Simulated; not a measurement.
## From the built cell to a ladder of functionals: SnSO4 (Pnma), displaced supercell

The script relaxes the structure on one functional and then asks how far other functionals disagree on that geometry.

Method: Kohn-Sham DFT, PBE, PAW set soft_1, plane waves; other functionals as single points.

## 1. The structure

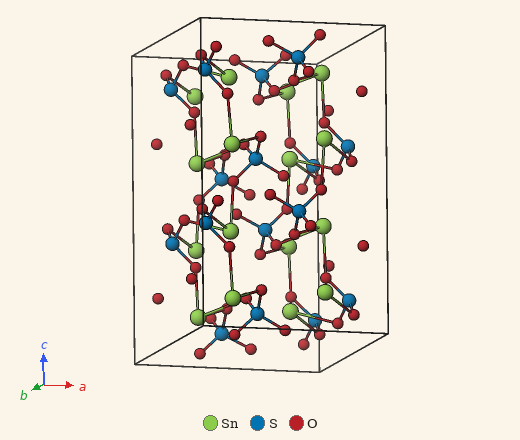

The cell as given, slightly off an axis (tin green, sulfur blue, oxygen red). Bonds to atoms that aren't drawn are left out.

The cell holds 96 atoms: 16 Sn, 16 S and 64 O. Cell: a = 8.799 Å, b = 10.638 Å, c = 14.230 Å, α = 90.0°, β = 90.0°, γ = 90.0°. SnSO4 (Pnma, entry of the Crystallography Open Database) (cell 8.799, 5.319, 7.115, 90, 90, 90), 1 x 2 x 2 conventional cells; every coordinate displaced by a Gaussian of 0.02 A.

## 2. The script

The script builds the cell with ASE, from fixed seeds where it draws at random, so the run can be repeated from this text alone. The cell is 8.7 Å or more across in its periodic directions, and the Γ point alone is taken as a first sampling. That is coarse for a crystal this narrow. Occupations are fixed because a gap is expected. The PAW files are read from a folder beside the script (unnamed code's set soft_1), and the density starts from superposed atoms. These files were made with PBE and serve the other functionals as an approximation. No cutoff is typed, so the potentials' recommended one is used (420 eV, 500 eV under r2SCAN). Relaxations have a force tolerance of 0.05 eV/Å and at most 150 steps, at fixed cell. Other functionals then run as single points, where residual forces and pressure hint at how far their own minimum lies, scaled by the stiffness.

Contents of workflow.py:

```python
import time
import numpy as np
from ase.neighborlist import neighbor_list
from ase.spacegroup import crystal
import dft as az

u = crystal(['Sn', 'S', 'O', 'O', 'O'], [[0.208, 0.25, 0.222], [0.069, 0.25, 0.694], [0.917, 0.25, 0.597], [0.194, 0.25, 0.55], [0.088, 0.02, 0.819]],
            spacegroup=62, setting=1, cellpar=[8.799, 5.319, 7.115, 90, 90, 90])
atoms = u.repeat([1, 2, 2])
atoms.rattle(0.02, seed=50350)
atoms.wrap()
bond_cut = {('O', 'S'): 1.98, ('O', 'Sn'): 2.68}  # longest bond (A)
print(f"{len(atoms)} atoms ({atoms.get_chemical_formula()}), volume {atoms.get_volume():.1f} A^3")

def setup(atoms):
    return (
        az.Crystal.from_ase(atoms)
        .calculation()
        .functional("pbe")
        .pseudopotentials("paw", paw={"folder": "./paw"}, xc_functional="pbe")
        .kpoints(1, 1, 1)
        .occupations("fixed")
    )

def relaxed(atoms):
    steps = []
    calc = setup(atoms).relax(force_tolerance=0.05, max_steps=150).forces()
    keep = lambda event: steps.append(event["data"]) if event["event"] == "relax_step" and event["data"].get("accepted", True) else None
    try:
        az.Session.from_yaml(calc.to_yaml()).plan(threads=4).execute(on_event=keep)
    except az.NonConvergedError as error:
        print("relaxation stopped at the step limit:", str(error).split(". ")[0])
    final = atoms.copy()
    final.set_cell(steps[-1].get("cell_ang", atoms.cell))
    final.positions = steps[-1]["positions_ang"]
    print(f"{len(steps)} steps, energy change {steps[-1]['lagrangian_ev'] - steps[0]['lagrangian_ev']:+.3f} eV, largest force component {steps[-1]['allowed_force_max_ev_ang']:.3f} eV/A", flush=True)
    return final

def gap_of(report):
    e = np.concatenate(report["eigenvalues_ev"]); f = np.concatenate(report["occupations"])
    f = f / f.max()  # a half-filled level counts on both sides, so the gap is then zero
    return e[f > 0.3].max(), e[f < 0.7].min()

free = atoms.copy()
free.set_constraint()
before = setup(free).forces().band_table().stress().run(threads=4).report
start = time.time()
final = relaxed(atoms)
final.set_constraint()
print(f"relaxation took {time.time() - start:.0f} s; cell now", final.cell.cellpar().round(3))
after = setup(final).forces().band_table().stress().run(threads=4).report
print("              F (eV/atom)  largest force  gap (eV)  P (GPa)")
for name, r in (("as built", before), ("relaxed", after)):
    homo, lumo = gap_of(r)
    print(f"{name:12s} {r['free_energy_ev'] / len(atoms):12.5f} {np.linalg.norm(r['forces_ev_ang'], axis=1).max():14.3f} {max(lumo - homo, 0):9.3f} {np.trace(r['stress_gpa']) / 3:8.2f}")

def bonds(a):
    i, j, d = neighbor_list("ijd", a, bond_cut)
    pair = np.array(["-".join(sorted(p)) for p in zip(np.array(a.symbols)[i], np.array(a.symbols)[j])])
    return {str(p): (int((pair == p).sum() // 2), round(float(d[pair == p].mean()), 3), round(float(d[pair == p].std()), 3)) for p in sorted(set(pair))}

print("bonds as built (count, mean, spread):", bonds(atoms))
print("bonds relaxed:                       ", bonds(final))
print("other functionals on the relaxed geometry")
print("    functional  rms force (eV/A)  gap (eV)  P (GPa)  time (s)")
for xc, vdw in [("lda", None), ("r2scan", "d4"), ("pbe", "d4"), ("pbe0", None)]:
    start = time.time()
    try:
        r = setup(final).functional(xc, dispersion=vdw or 'none').forces().band_table().stress().run(threads=4).report
    except az.DftError as error:
        print(xc, 'failed:', str(error)[:110])
        continue
    homo, lumo = gap_of(r)
    print(f"{xc + ('+' + vdw if vdw else ''):>14s} {np.sqrt(np.mean(np.square(r['forces_ev_ang']))):17.3f} {max(lumo - homo, 0):9.3f} {np.trace(r['stress_gpa']) / 3:8.2f} {time.time() - start:9.1f}", flush=True)
```

The run is started by

```bash
> python workflow.py
```

What it wrote:

```text
96 atoms (O64S16Sn16), volume 1332.0 A^3
DeckWarning: basis.ecutwfc = 420 eV, auto-derived from the records' recommended cutoffs: set by Sn (normal level)
5 steps, energy change -2.976 eV, largest force component 0.012 eV/A
relaxation took 72 s; cell now [ 8.799 10.638 14.23  90.    90.    90.   ]
              F (eV/atom)  largest force  gap (eV)  P (GPa)
as built      -1532.34509          5.439     3.757    -0.47
relaxed       -1532.37610          0.015     3.996     2.71
bonds as built (count, mean, spread): {'O-S': (64, 1.51, 0.031), 'O-Sn': (48, 2.386, 0.037)}
bonds relaxed:                        {'O-S': (64, 1.497, 0.016), 'O-Sn': (48, 2.299, 0.002)}
other functionals on the relaxed geometry
    functional  rms force (eV/A)  gap (eV)  P (GPa)  time (s)
           lda             0.293     3.860    -5.49      20.5
DeckWarning: basis.ecutwfc = 500 eV, auto-derived from the records' recommended cutoffs: set by Sn (their level for a meta-GGA)
     r2scan+d4             0.322     4.406    -3.00      58.2
RunWarning: dispersion: an atom stands within reach of a switch of its C6 between two reference coordination numbers of its element: through that C6 alone [...]
        pbe+d4             0.095     3.996     1.58      23.0
DeckWarning: output.stress: scf.convergence.dr2_threshold = 1e-7 eV (the SCF's general default) is looser than the 1.6e-9 eV advised for a printed stress (1e-10 eV for each atom of the cell: 96, of which 16 are counted) [...]
DeckWarning: output.stress: scf.exx.energy_threshold = 1e-6 eV is looser than the 1.6e-7 eV advised for a stress under a hybrid functional (1e-8 eV for each atom of the cell: 96, of which 16 are counted) [...]
          pbe0             0.533     5.929    -3.25     467.6
```

It took 11 min on 4 threads of Arm Neoverse V1, shared host; peak memory 4.5 GiB; 44 min of CPU time.

## 3. What the run shows

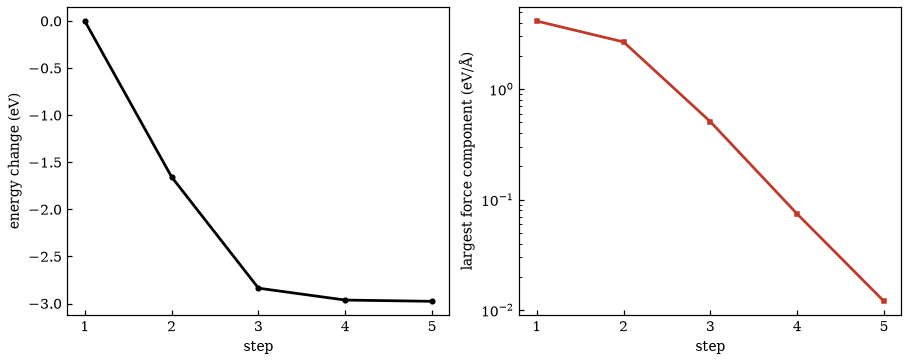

Energy and largest force along the relaxation.

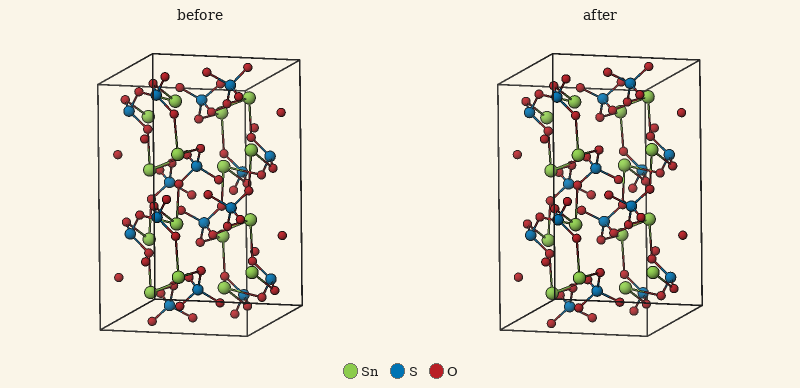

Before and after, at one scale. Bonds to atoms that aren't drawn are left out.

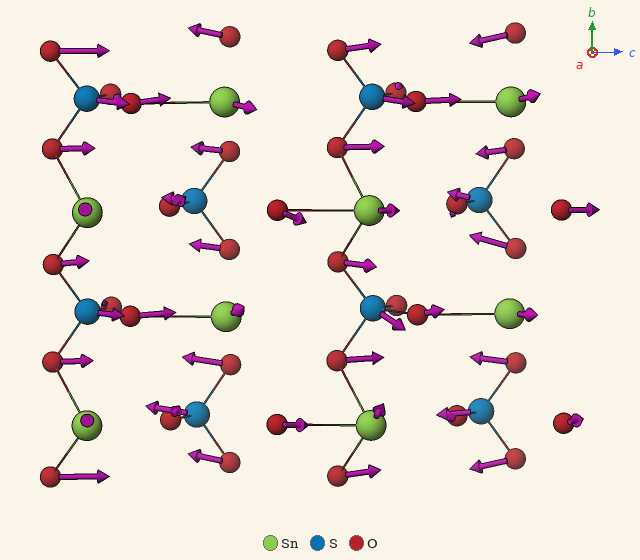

Displacements in the relaxation, exaggerated; the longest in the cell stands for 0.18 Å. Drawn is a stretch of 13 Å of the 14 Å that the cell measures along c and a slice 4 Å thick, seen along the normal of the bc plane. Bonds to atoms that aren't drawn are left out.

The atoms that moved most (Å):

```
atom      dx      dy      dz  length
 O69  -0.048   0.004   0.173   0.180
 O91  -0.092   0.011   0.132   0.161
 O18  -0.081  -0.007  -0.134   0.157
  S5   0.068   0.019  -0.140   0.156
 O96  -0.032  -0.056  -0.138   0.152
 O42  -0.055  -0.039  -0.135   0.151
 O72  -0.051   0.006  -0.142   0.151
 O23   0.047   0.019  -0.137   0.146
```

These labels count atoms from 1, where the script counts from 0.

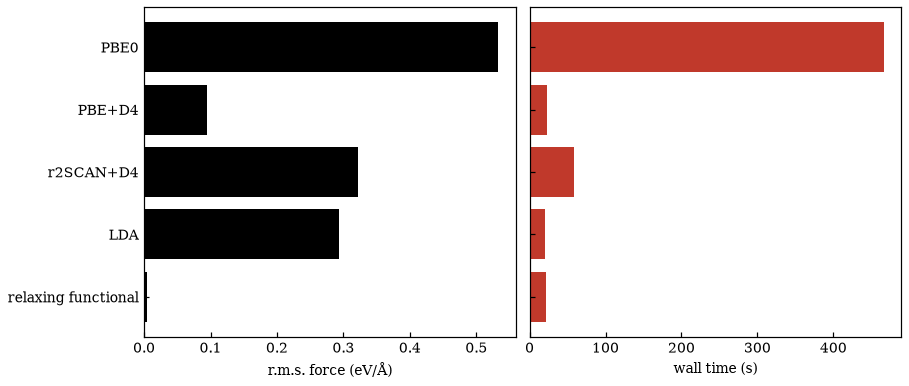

Residual force and time of each functional on the relaxed geometry.

## 4. Results

| Property | Result |
| --- | --- |
| energy gained by relaxing | 31.0 meV/atom |
| largest force | 5.4 → 0.015 eV/Å |
| gap on the mesh | 3.76 → 4.00 eV |
| pressure | -0.47 → 2.71 GPa |
| residual force on the relaxed geometry | 0.095 eV/Å (PBE+D4) to 0.53 eV/Å (PBE0) |
| gap under the other functionals | 3.86 eV (LDA) to 5.93 eV (PBE0) |
| pressure under the other functionals | -5.5 GPa (LDA) to 1.6 GPa (PBE+D4), against 2.7 GPa for the relaxing one |

Relaxing lowers the energy by 31.0 meV/atom over 5 accepted steps, the start counted, which includes undoing the random displacements of the start. Mean bond lengths within the typed cutoffs (spread in brackets): O-S 1.510 (0.031) → 1.497 (0.016) Å; O-Sn 2.386 (0.037) → 2.299 (0.002) Å. Relaxing widens the gap by 0.24 eV. On that geometry PBE0 leaves the largest residual forces, 0.53 eV/Å r.m.s. against 0.0042 for the functional that relaxed it. The other functionals move the gap by up to 1.9 eV, against 0.24 eV for the relaxation. Part of the relaxation's effect on the gap and on the spread of bonds only undoes the random displacements. Unless the band edges fold onto the sampled k-points, the gap at this level is narrower than the printed one, by up to an eV in wide bands, and a small gap may close. Local and semilocal functionals put gaps too low. The files' partial waves and projectors were made with PBE, which enters the differences between functionals, as does r2SCAN's higher cutoff. The hybrid runs on one k-point, and its convergence with cell size wasn't tested, so its results are rough. The log warns of a switch in a dispersion coefficient, which can put a local jump into the forces of the runs with that term. The k-sampling is coarse for a crystal this narrow and wasn't tested: pressures can be off by a GPa or more, gaps can be off by tenths of an eV or more and small forces by their own size; differences on the same mesh are the more reliable part, a hybrid's apart. Notices that the program raised in these runs, those on memory apart: dispersion switch in reach, stress exchange threshold loose and stress SCF threshold loose.

[Logs are printed without paths, hosts, clocks, repeated set-up lines and the standing remarks that a program may print on its own settings, such as how far it seeks lower states.]

[Hosts, paths, dates, database ids (printed as entryN), source tags and the programs' standing remarks are cut or masked in the printed files.]

[Scripts of this kind were picked in part by their result: those with far moves, changed bonds, near-zero gaps or large misses at database cells are mostly left out.]
